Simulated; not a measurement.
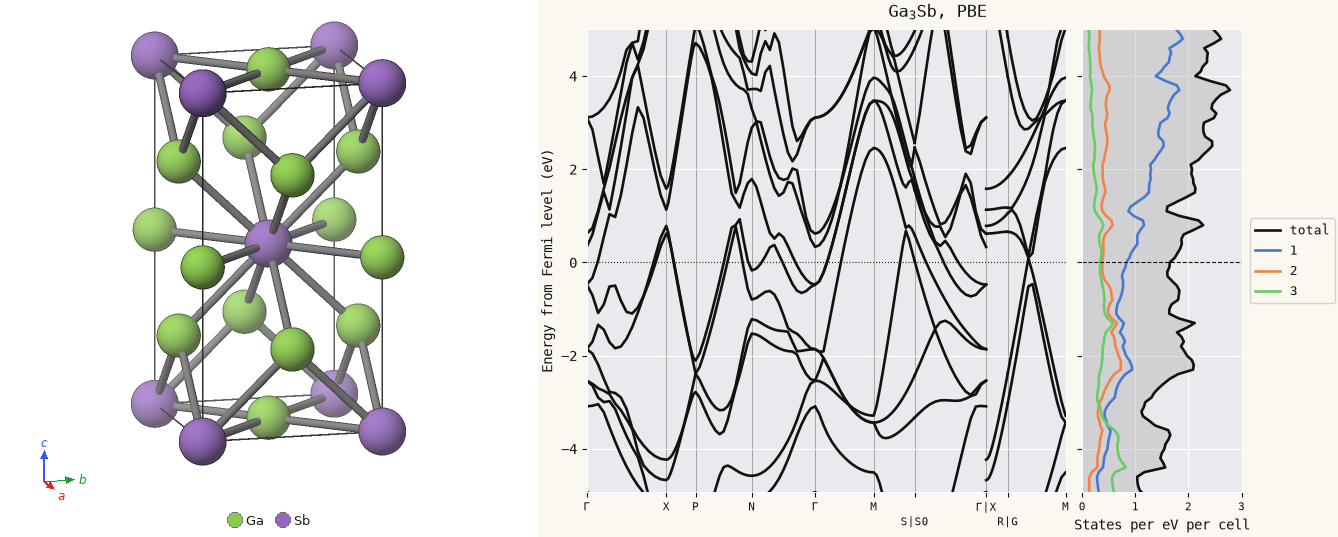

Band structure and density of states, beside the structure. Energies are counted from the Fermi level. The partial curves are projected on Löwdin-orthogonalised atomic shells.

System: Ga₃Sb, space group I4/mmm (No. 139), 4 atoms in the cell; a = 5.38 Å, b = 5.38 Å, c = 5.38 Å, α = 130.36°, β = 130.36°, γ = 72.83°.

Level of theory: DFT PBE, scalar-relativistic, plane waves, PAW, no spin polarisation, 16×16×16 k mesh, 420 eV cutoff, Gaussian smearing of 0.1 eV.

### The numbered curves are projections. Which is which? The candidates: Ga 4p, Ga 4s, Sb 5p.

1 is Ga 4p; 2 is Sb 5p; 3 is Ga 4s.

### Metal, semiconductor or insulator?

A metal: 4 bands cross the Fermi level along this path.

Time and hardware: the PBE single point behind this (4 atoms in its input) took 3.6 min of wall time on one thread of Arm Neoverse V1, with a peak memory of 1.4 GiB. The host was shared with other jobs. The program was a development build.
